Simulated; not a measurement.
# Geometry relaxation of Sn16H2CO2 (part 1 of 3)

Sn16H2CO2 (slab, 21 atoms in the cell), computed with DFT PBE+D3(BJ), scalar-relativistic, plane waves, PAW, no spin polarisation.

The structure derives from an entry of the Crystallography Open Database. The input holds or restrains some coordinates. Forces given for the steps count only the free coordinates. It belongs to a series of runs on one base structure; here: 1 HCOOH a cell, flat, over a top Sn site. Figures and captions count atoms from 1; the log counts them from 0 in places.

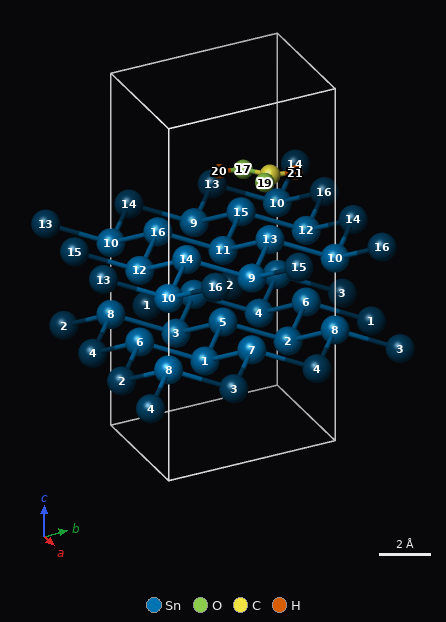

Fig. 1: The starting structure (ball-and-stick view of the cell of the calculation, with the vacuum cut short, seen slightly off an axis; neighbours outside the cell are drawn fainter; atoms are numbered from 1 in the order of the input). An atom can appear more than once, as a periodic image.

Results in brief:

- outcome: converged under the restraints of the input
- electrons treated: 242
- free energy: −97803.9325 eV
- work function, top face: 3.98 eV
- work function, bottom face: 4.22 eV
- Fermi energy: −0.137 eV
- gap on the k-point mesh: 0.19 eV
- final volume: 1702.28 Å³
- work function (upper face): 3.98 eV
- largest force (length of the vector) at the end, held atoms and coordinates included: 0.765 eV/Å
- hardware: 4 threads of AMD EPYC (Zen 5), 64 GiB of memory available, shared host
- wall time: 12 min (CPU time 48 min)
- peak memory: 4.7 GiB

The program warns: the exchange-correlation potential is rough where the density is thin.

The input:
```yaml
crystal:
  lattice:
    - [9.2964173555, 0.0, 0.0]
    - [-4.6482086777, 8.050933594, 0.0]
    - [0.0, 0.0, 22.744058116]
  atoms:
    - { symbol: Sn, position: [0.6666666667, 0.3333333333, 0.3517402198] }
    - { symbol: Sn, position: [0.6666666667, 0.8333333333, 0.3517402198] }
    - { symbol: Sn, position: [0.1666666667, 0.3333333333, 0.3517402198] }
    - { symbol: Sn, position: [0.1666666667, 0.8333333333, 0.3517402198] }
    - { symbol: Sn, position: [0.5, 0.5, 0.3934571208] }
    - { symbol: Sn, position: [0.5, 0.0, 0.3934571208] }
    - { symbol: Sn, position: [0.0, 0.5, 0.3934571208] }
    - { symbol: Sn, position: [0.0, 0.0, 0.3934571208] }
    - { symbol: Sn, position: [0.0, 0.5, 0.5231544076] }
    - { symbol: Sn, position: [0.0, 0.0, 0.5231544076] }
    - { symbol: Sn, position: [0.5, 0.5, 0.5231544076] }
    - { symbol: Sn, position: [0.5, 0.0, 0.5231544076] }
    - { symbol: Sn, position: [0.8333333333, 0.6666666667, 0.5644139484] }
    - { symbol: Sn, position: [0.8333333333, 0.1666666667, 0.5644139484] }
    - { symbol: Sn, position: [0.3333333333, 0.6666666667, 0.5644139484] }
    - { symbol: Sn, position: [0.3333333333, 0.1666666667, 0.5644139484] }
    - { symbol: O, position: [0.6614998983, 0.5659275186, 0.6813675715] }
    - { symbol: C, position: [0.8333333333, 0.6666666667, 0.6813675715] }
    - { symbol: O, position: [0.9252805897, 0.6031040577, 0.6813675715] }
    - { symbol: H, position: [0.6080382263, 0.4405522603, 0.6813675715] }
    - { symbol: H, position: [0.8882396388, 0.8002766226, 0.6813675715] }
basis:
  ecutwfc: 420
kpoints:
  mp_grid: { grid: [3, 3, 1] }
hamiltonian:
  xc: pbe
  dispersion: d3bj
scf:
  occupations: { method: gaussian, width: 0.1 }
output:
  forces: true
  eigenvalues: true
  write_density: true
  write_potential: true
  elf: true
  volumetric_format: npy
relax:
  adjacent_minimum: "off"
  f_tol: 0.04
  max_steps: 100
  constraints: [{ sites: [0, 1, 2, 3, 4, 5, 6, 7] }]
efield:
  axis: 3
  dipole_correction: true
  ramp_width: 0.04
```

Command:
```bash
dft run input.yaml --threads 4 --pin off --max-ram 10240MiB --backend cpu --events-out ev --progress --plain --runs-dir out
```

Output:
```
Engine: dft, x86_64-unknown-linux-gnu
Pseudopotentials: kind: paw
Pseudopotential: Sn, paw, valence charge 14, recommended cutoff 420 eV (normal), Sn.paw
Pseudopotential: O, paw, valence charge 6, recommended cutoff 420 eV (normal), O.paw
Pseudopotential: C, paw, valence charge 4, recommended cutoff 420 eV (normal), C.paw
Pseudopotential: H, paw, valence charge 1, recommended cutoff 420 eV (normal), H.paw
Functional definition: PBE
  parameter kappa = 0.804
  parameter beta = 0.06672455060314922
  exchange = pbe_x(kappa = kappa, mu = beta*pi^2/3)
  correlation = pbe_c(beta = beta)
Crystal: 21 atoms, lattice volume = 1702.275 Å³
Basis set: ecut = 420 eV, 33161 PW (Γ), exchange–correlation on 128×128×320 points (8 copies of the dense FFT grid, shifted against one another)
Bands: 146, of which v1, the nominal top of the filled ones, is band 121 counted from 1 (120 counted from 0)
Symmetry: 1 space group operations
Space group: P1 (ITA 1), of the structure as read, at distance tolerance 1.2e-4 Å
k-points: 5 of 9 (time reversal used)
Non-local potential: Sn, projectors of the file, l = 0: 2, l = 1: 2, l = 2: 2, l = 3: 2
Non-local potential: O, projectors of the file, l = 0: 2, l = 1: 2, l = 2: 1
Non-local potential: C, projectors of the file, l = 0: 2, l = 1: 2, l = 2: 1
Non-local potential: H, projectors of the file, l = 0: 2, l = 1: 1
PAW form: soft (Blöchl's): semilocal exchange-correlation on the pseudo side does not see the compensation charge
PAW one-centre angular grid: Sn, 590 points (default); XC on 64 Gauss nodes
PAW one-centre angular grid: O, 110 points (default); XC on 64 Gauss nodes
PAW one-centre angular grid: C, 110 points (default); XC on 64 Gauss nodes
PAW one-centre angular grid: H, 110 points (default); XC on 64 Gauss nodes
Initial density: superposition of atomic densities (neutral atoms: chi_scale 0, normalization atom), corrected by the library's trained network
Initial wavefunctions: pseudopotential atomic-orbital guess
Functional: x = pbe(κ = 0.804, μ = 0.2195149727645171), c = pbe(β = 0.06672455060314922)
SCF iter   1: F=—  HF=-97801.825350 eV  |F-HF|=—  |Δ(HF+E_count)|=         —  Δρ=2.05e-3  dr2=3.32e-1  ethr=1.77e-3  p=-0.099 e·Å  D=-1.05e-2 V/Å  ΔV_dip=0.24 eV  dr2_dipole=3.19e-2  V_vac-E_F(+/−)=4.68/4.44 eV  ⟨swp⟩=8.2  Hψ=3503  notcnv=0  defer=1
efield: sawtooth ramp at fractional position 0.9966 (placed from the atoms, in the widest stretch of the axis that holds none; the zero of the levels goes with the place), width 0.0400; the density the first Hamiltonian is built on has a dipole p = -0.099 e·Å; the dipole correction subtracts the counter field D = -1.05e-2 V/Å, which shifts the + side's vacuum level by +0.24 eV against the − side's; the planar-averaged density in the ramp window peaks in size at 3.5e-5 e/Å³
preconditioner: auto → LDOS  [metal: Δε(μ)=0.055 eV  Ē_g=18.375 eV  σ=0.100 eV  W_gap=0.29  n_scr=212 (ndim 8)  ℏωp=13.9 eV  f_vac=0.597  D(μ)=5.87/eV (n_scr^D=10)  β→1.0]
SCF iter   2: F=—  HF=-97801.779174 eV  |F-HF|=—  |Δ(HF+E_count)|=   4.62e-2  Δρ=2.08e-3  dr2=1.65e-1  ethr=1.37e-4  p=0.085 e·Å  D=8.98e-3 V/Å  ΔV_dip=-0.20 eV  dr2_dipole=3.01e-2  V_vac-E_F(+/−)=4.08/4.28 eV  ⟨swp⟩=2.8  Hψ=1504  notcnv=0  defer=81
SCF iter   3: F=—  HF=-97801.761009 eV  |F-HF|=—  |Δ(HF+E_count)|=   1.82e-2  Δρ=7.93e-4  dr2=1.67e-2  ethr=6.82e-5  p=0.036 e·Å  D=3.84e-3 V/Å  ΔV_dip=-0.09 eV  dr2_dipole=1.72e-3  V_vac-E_F(+/−)=4.21/4.30 eV  ⟨swp⟩=2.0  Hψ=1417  notcnv=0  defer=68
SCF iter   4: F=—  HF=-97801.759201 eV  |F-HF|=—  |Δ(HF+E_count)|=   1.81e-3  Δρ=2.66e-4  dr2=1.48e-3  ethr=6.90e-6  p=0.053 e·Å  D=5.64e-3 V/Å  ΔV_dip=-0.13 eV  dr2_dipole=3.84e-6  V_vac-E_F(+/−)=4.17/4.30 eV  ⟨swp⟩=3.0  Hψ=1359  notcnv=0  defer=64
SCF iter   5: F=—  HF=-97801.759009 eV  |F-HF|=—  |Δ(HF+E_count)|=   1.92e-4  Δρ=5.58e-5  dr2=8.23e-5  ethr=6.13e-7  p=0.057 e·Å  D=6.03e-3 V/Å  ΔV_dip=-0.14 eV  dr2_dipole=8.65e-6  V_vac-E_F(+/−)=4.16/4.30 eV  ⟨swp⟩=2.0  Hψ=1260  notcnv=0  defer=64
SCF iter   6: F=-97801.759066 eV  HF=-97801.759061 eV  |F-HF|=4.61e-6  |Δ(HF+E_count)|=   5.25e-5  Δρ=1.83e-5  dr2=6.28e-6  ethr=1.65e-8  p=0.057 e·Å  D=6.06e-3 V/Å  ΔV_dip=-0.14 eV  dr2_dipole=1.78e-8  V_vac-E_F(+/−)=4.16/4.30 eV  ⟨swp⟩=25.0  Hψ=8955  notcnv=0
SCF 1 converged in 6 iterations: F = -97801.759066 eV  dr2 = 6.28e-6
  greatest PAW one-centre occupation: 0.991 electrons in one spin orbital (limit 2), on the Sn atom at site 12 (counted from 0), in its partial waves of l = 2
relax step   1: F+E_penalty+E_count = -97801.75906609 eV  Δ(F+E_penalty+E_count) = +0.000e0 eV  max|allowed force component| = 4.038e0 eV/Å  Δτ_max = 0.0000 Å  (6 SCF iters, dr2 threshold 4.00e-5 eV, accepted)
Initial density: handed on by an earlier stage of this run
Initial wavefunctions: those handed on with the density
iter 1 solved again at ethr=5.12e-5 eV; its pass at ethr=3.10e-3 eV (dr2=1.24e-1 eV) is discarded
SCF iter   1: F=—  HF=-97802.277791 eV  |F-HF|=—  |Δ(HF+E_count)|=         —  Δρ=3.60e-3  dr2=1.24e-1  ethr=5.12e-5  p=0.057 e·Å  D=6.06e-3 V/Å  ΔV_dip=-0.14 eV  dr2_dipole=1.12e-2  V_vac-E_F(+/−)=4.17/4.31 eV  ⟨swp⟩=2.0  Hψ=2854  notcnv=0  defer=69
efield: sawtooth ramp at fractional position 0.9966 (handed on by an earlier solve), width 0.0400; the density the first Hamiltonian is built on has a dipole p = 0.057 e·Å; the dipole correction subtracts the counter field D = 6.06e-3 V/Å, which shifts the + side's vacuum level by -0.14 eV against the − side's; the planar-averaged density in the ramp window peaks in size at 3.8e-7 e/Å³
preconditioner: auto → LDOS  [insulator: Δε(μ)=0.149 eV  Ē_g=18.374 eV  σ=0.100 eV  W_gap=0.70  n_scr=212 (ndim 8)  ℏωp=13.9 eV  f_vac=0.598  D(μ)=3.77/eV (n_scr^D=4)  ε∞_Penn≈1.6  β→1.0]
SCF iter   2: F=—  HF=-97802.273597 eV  |F-HF|=—  |Δ(HF+E_count)|=   4.19e-3  Δρ=1.85e-3  dr2=7.64e-2  ethr=5.11e-5  p=-0.054 e·Å  D=-5.73e-3 V/Å  ΔV_dip=0.13 eV  dr2_dipole=1.15e-2  V_vac-E_F(+/−)=4.42/4.29 eV  ⟨swp⟩=3.4  Hψ=1499  notcnv=0  defer=69
SCF iter   3: F=—  HF=-97802.251423 eV  |F-HF|=—  |Δ(HF+E_count)|=   2.22e-2  Δρ=2.76e-4  dr2=1.70e-3  ethr=3.16e-5  p=-0.005 e·Å  D=-5.51e-4 V/Å  ΔV_dip=0.01 eV  dr2_dipole=3.33e-4  V_vac-E_F(+/−)=4.32/4.31 eV  ⟨swp⟩=3.0  Hψ=1474  notcnv=0  defer=73
SCF iter   4: F=—  HF=-97802.251455 eV  |F-HF|=—  |Δ(HF+E_count)|=   3.14e-5  Δρ=1.17e-4  dr2=4.92e-4  ethr=7.02e-7  p=-0.010 e·Å  D=-1.06e-3 V/Å  ΔV_dip=0.02 eV  dr2_dipole=8.61e-5  V_vac-E_F(+/−)=4.33/4.30 eV  ⟨swp⟩=2.8  Hψ=1278  notcnv=0  defer=73
SCF iter   5: F=-97802.251405 eV  HF=-97802.251405 eV  |F-HF|=4.26e-7  |Δ(HF+E_count)|=   4.94e-5  Δρ=2.56e-5  dr2=1.47e-5  ethr=4.13e-8  p=-0.009 e·Å  D=-9.17e-4 V/Å  ΔV_dip=0.02 eV  dr2_dipole=4.16e-7  V_vac-E_F(+/−)=4.33/4.31 eV  ⟨swp⟩=22.4  Hψ=7954  notcnv=0
SCF 2 converged in 5 iterations: F = -97802.251405 eV  dr2 = 1.47e-5
[... from here on the iterations of each SCF are left out, up to the last one ...]
relax step   2: F+E_penalty+E_count = -97802.25140470 eV  Δ(F+E_penalty+E_count) = -4.923e-1 eV  max|allowed force component| = 1.884e0 eV/Å  Δτ_max = 0.1944 Å  (5 SCF iters, dr2 threshold 1.00e-4 eV, accepted)
[... from here on the SCF iterations and repeated set-up lines of each step are left out, up to the last step ...]
SCF 3 converged in 6 iterations: F = -97802.482979 eV  dr2 = 1.85e-5
relax step   3: F+E_penalty+E_count = -97802.48297888 eV  Δ(F+E_penalty+E_count) = -2.316e-1 eV  max|allowed force component| = 7.617e-1 eV/Å  Δτ_max = 0.1924 Å  (6 SCF iters, dr2 threshold 1.00e-4 eV, accepted)
SCF 4 converged in 6 iterations: F = -97802.539811 eV  dr2 = 1.51e-5
relax step   4: F+E_penalty+E_count = -97802.53981064 eV  Δ(F+E_penalty+E_count) = -5.683e-2 eV  max|allowed force component| = 7.901e-1 eV/Å  Δτ_max = 0.1523 Å  (6 SCF iters, dr2 threshold 9.49e-5 eV, accepted)
SCF 5 converged in 6 iterations: F = -97802.569376 eV  dr2 = 1.22e-5
relax step   5: F+E_penalty+E_count = -97802.56937618 eV  Δ(F+E_penalty+E_count) = -2.957e-2 eV  max|allowed force component| = 2.345e-1 eV/Å  Δτ_max = 0.2000 Å  (6 SCF iters, dr2 threshold 1.00e-4 eV, accepted)
SCF 6 converged in 7 iterations: F = -97802.579105 eV  dr2 = 6.43e-7
relax step   6: F+E_penalty+E_count = -97802.57910476 eV  Δ(F+E_penalty+E_count) = -9.729e-3 eV  max|allowed force component| = 9.147e-2 eV/Å  Δτ_max = 0.1307 Å  (7 SCF iters, dr2 threshold 4.85e-6 eV, accepted)
SCF 7 converged in 9 iterations: F = -97802.588732 eV  dr2 = 1.13e-8
relax step   7: F+E_penalty+E_count = -97802.58873212 eV  Δ(F+E_penalty+E_count) = -9.627e-3 eV  max|allowed force component| = 1.434e-1 eV/Å  Δτ_max = 0.1954 Å  (9 SCF iters, accepted)
SCF 8 converged in 7 iterations: F = -97802.597457 eV  dr2 = 1.46e-6
relax step   8: F+E_penalty+E_count = -97802.59745738 eV  Δ(F+E_penalty+E_count) = -8.725e-3 eV  max|allowed force component| = 4.823e-1 eV/Å  Δτ_max = 0.1979 Å  (7 SCF iters, dr2 threshold 3.13e-6 eV, accepted)
SCF 9 converged in 6 iterations: F = -97802.612270 eV  dr2 = 4.60e-6
relax step   9: F+E_penalty+E_count = -97802.61227014 eV  Δ(F+E_penalty+E_count) = -1.481e-2 eV  max|allowed force component| = 3.810e-1 eV/Å  Δτ_max = 0.0936 Å  (6 SCF iters, dr2 threshold 1.00e-4 eV, accepted)
SCF 10 converged in 6 iterations: F = -97802.637537 eV  dr2 = 3.09e-5
relax step  10: F+E_penalty+E_count = -97802.63753744 eV  Δ(F+E_penalty+E_count) = -2.527e-2 eV  max|allowed force component| = 4.800e-1 eV/Å  Δτ_max = 0.1951 Å  (6 SCF iters, dr2 threshold 9.05e-5 eV, accepted)
SCF 11 converged in 6 iterations: F = -97802.637529 eV  dr2 = 2.04e-5
relax step  11: F+E_penalty+E_count = -97802.63752883 eV  Δ(F+E_penalty+E_count) = +8.609e-6 eV  max|allowed force component| = 1.225e0 eV/Å  Δτ_max = 0.1942 Å  (6 SCF iters, dr2 threshold 1.00e-4 eV, rejected (line search))
SCF 12 converged in 9 iterations: F = -97802.637554 eV  dr2 = 1.16e-8
relax step  12: F+E_penalty+E_count = -97802.63755416 eV  Δ(F+E_penalty+E_count) = -1.673e-5 eV  max|allowed force component| = 4.805e-1 eV/Å  Δτ_max = 0.0000 Å  (9 SCF iters, accepted)
SCF 13 converged in 6 iterations: F = -97802.637454 eV  dr2 = 1.33e-5
relax step  13: F+E_penalty+E_count = -97802.63745385 eV  Δ(F+E_penalty+E_count) = +1.003e-4 eV  max|allowed force component| = 1.223e0 eV/Å  Δτ_max = 0.1943 Å  (6 SCF iters, dr2 threshold 1.00e-4 eV, rejected (line search))
SCF 14 converged in 8 iterations: F = -97802.666827 eV  dr2 = 4.29e-8
relax step  14: F+E_penalty+E_count = -97802.66682745 eV  Δ(F+E_penalty+E_count) = -2.927e-2 eV  max|allowed force component| = 3.591e-1 eV/Å  Δτ_max = 0.0948 Å  (8 SCF iters, accepted)
SCF 15 converged in 6 iterations: F = -97802.688975 eV  dr2 = 1.14e-5
relax step  15: F+E_penalty+E_count = -97802.68897451 eV  Δ(F+E_penalty+E_count) = -2.215e-2 eV  max|allowed force component| = 3.667e-1 eV/Å  Δτ_max = 0.0969 Å  (6 SCF iters, dr2 threshold 7.20e-5 eV, accepted)
SCF 16 converged in 6 iterations: F = -97802.722631 eV  dr2 = 1.76e-5
relax step  16: F+E_penalty+E_count = -97802.72263107 eV  Δ(F+E_penalty+E_count) = -3.366e-2 eV  max|allowed force component| = 4.419e-1 eV/Å  Δτ_max = 0.1457 Å  (6 SCF iters, dr2 threshold 7.51e-5 eV, accepted)
SCF 17 converged in 6 iterations: F = -97802.754968 eV  dr2 = 1.82e-5
relax step  17: F+E_penalty+E_count = -97802.75496831 eV  Δ(F+E_penalty+E_count) = -3.234e-2 eV  max|allowed force component| = 7.011e-1 eV/Å  Δτ_max = 0.1945 Å  (6 SCF iters, dr2 threshold 1.00e-4 eV, accepted)
SCF 18 converged in 6 iterations: F = -97802.812230 eV  dr2 = 1.37e-5
relax step  18: F+E_penalty+E_count = -97802.81223031 eV  Δ(F+E_penalty+E_count) = -5.726e-2 eV  max|allowed force component| = 1.044e0 eV/Å  Δτ_max = 0.1944 Å  (6 SCF iters, dr2 threshold 1.00e-4 eV, accepted)
SCF 19 converged in 6 iterations: F = -97802.910987 eV  dr2 = 2.23e-5
relax step  19: F+E_penalty+E_count = -97802.91098712 eV  Δ(F+E_penalty+E_count) = -9.876e-2 eV  max|allowed force component| = 7.043e-1 eV/Å  Δτ_max = 0.1905 Å  (6 SCF iters, dr2 threshold 1.00e-4 eV, accepted)
SCF 20 converged in 6 iterations: F = -97803.019898 eV  dr2 = 1.35e-5
relax step  20: F+E_penalty+E_count = -97803.01989790 eV  Δ(F+E_penalty+E_count) = -1.089e-1 eV  max|allowed force component| = 4.930e-1 eV/Å  Δτ_max = 0.1965 Å  (6 SCF iters, dr2 threshold 1.00e-4 eV, accepted)
SCF 21 converged in 6 iterations: F = -97803.107637 eV  dr2 = 1.18e-5
relax step  21: F+E_penalty+E_count = -97803.10763676 eV  Δ(F+E_penalty+E_count) = -8.774e-2 eV  max|allowed force component| = 6.847e-1 eV/Å  Δτ_max = 0.1952 Å  (6 SCF iters, dr2 threshold 1.00e-4 eV, accepted)
SCF 22 converged in 6 iterations: F = -97803.265996 eV  dr2 = 8.19e-6
relax step  22: F+E_penalty+E_count = -97803.26599630 eV  Δ(F+E_penalty+E_count) = -1.584e-1 eV  max|allowed force component| = 2.931e-1 eV/Å  Δτ_max = 0.1940 Å  (6 SCF iters, dr2 threshold 1.00e-4 eV, accepted)
SCF 23 converged in 7 iterations: F = -97803.374716 eV  dr2 = 5.91e-6
relax step  23: F+E_penalty+E_count = -97803.37471571 eV  Δ(F+E_penalty+E_count) = -1.087e-1 eV  max|allowed force component| = 2.104e-1 eV/Å  Δτ_max = 0.1930 Å  (7 SCF iters, dr2 threshold 1.57e-5 eV, accepted)
SCF 24 converged in 8 iterations: F = -97803.492674 eV  dr2 = 3.24e-6
relax step  24: F+E_penalty+E_count = -97803.49267364 eV  Δ(F+E_penalty+E_count) = -1.180e-1 eV  max|allowed force component| = 1.423e-1 eV/Å  Δτ_max = 0.1905 Å  (8 SCF iters, dr2 threshold 8.11e-6 eV, accepted)
SCF 25 converged in 8 iterations: F = -97803.596781 eV  dr2 = 5.60e-6
relax step  25: F+E_penalty+E_count = -97803.59678138 eV  Δ(F+E_penalty+E_count) = -1.041e-1 eV  max|allowed force component| = 1.220e-1 eV/Å  Δτ_max = 0.1950 Å  (8 SCF iters, dr2 threshold 9.26e-6 eV, accepted)
SCF 26 converged in 8 iterations: F = -97803.697927 eV  dr2 = 5.89e-6
relax step  26: F+E_penalty+E_count = -97803.69792742 eV  Δ(F+E_penalty+E_count) = -1.011e-1 eV  max|allowed force component| = 1.719e-1 eV/Å  Δτ_max = 0.1944 Å  (8 SCF iters, dr2 threshold 6.81e-6 eV, accepted)
SCF 27 converged in 6 iterations: F = -97803.777548 eV  dr2 = 1.16e-5
relax step  27: F+E_penalty+E_count = -97803.77754756 eV  Δ(F+E_penalty+E_count) = -7.962e-2 eV  max|allowed force component| = 1.880e-1 eV/Å  Δτ_max = 0.1947 Å  (6 SCF iters, dr2 threshold 2.17e-5 eV, accepted)
SCF 28 converged in 6 iterations: F = -97803.824630 eV  dr2 = 1.05e-5
relax step  28: F+E_penalty+E_count = -97803.82463008 eV  Δ(F+E_penalty+E_count) = -4.708e-2 eV  max|allowed force component| = 1.123e-1 eV/Å  Δτ_max = 0.1921 Å  (6 SCF iters, dr2 threshold 3.54e-5 eV, accepted)
SCF 29 converged in 7 iterations: F = -97803.845590 eV  dr2 = 2.76e-6
relax step  29: F+E_penalty+E_count = -97803.84558970 eV  Δ(F+E_penalty+E_count) = -2.096e-2 eV  max|allowed force component| = 2.029e-1 eV/Å  Δτ_max = 0.1862 Å  (7 SCF iters, dr2 threshold 4.50e-6 eV, accepted)
SCF 30 converged in 6 iterations: F = -97803.843676 eV  dr2 = 2.89e-6
relax step  30: F+E_penalty+E_count = -97803.84367625 eV  Δ(F+E_penalty+E_count) = +1.913e-3 eV  max|allowed force component| = 4.003e-1 eV/Å  Δτ_max = 0.0643 Å  (6 SCF iters, dr2 threshold 1.47e-5 eV, rejected (line search))
SCF 31 converged in 8 iterations: F = -97803.853557 eV  dr2 = 2.12e-8
relax step  31: F+E_penalty+E_count = -97803.85355701 eV  Δ(F+E_penalty+E_count) = -7.967e-3 eV  max|allowed force component| = 4.051e-2 eV/Å  Δτ_max = 0.0317 Å  (8 SCF iters, accepted)
SCF 32 converged in 7 iterations: F = -97803.855534 eV  dr2 = 6.39e-8
```
